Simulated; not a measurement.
# Ta₃Si seen along its three axes

Ta₃Si (space group P4₂/n, No. 86); a = 10.125 Å and c = 5.160 Å. The picture shows the structure after relaxing cell and atoms with PBEsol.

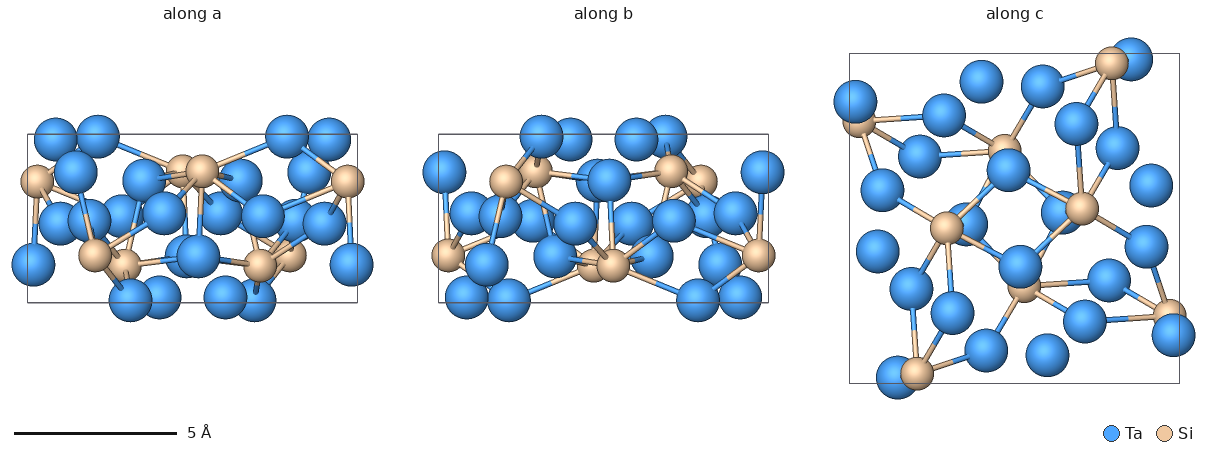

Down c the outline of the cell is a square, 10.12 Å on a side. The other two views show the cell's height c = 5.16 Å.

The run says nothing on whether this crystal structure is the stable one.

The run (cell relaxation, PBEsol, Ta3Si, 32 atoms, k-mesh 4×4×8, cutoff 420 eV) took 7.4 min on 4 threads of Arm Neoverse V1, shared host.
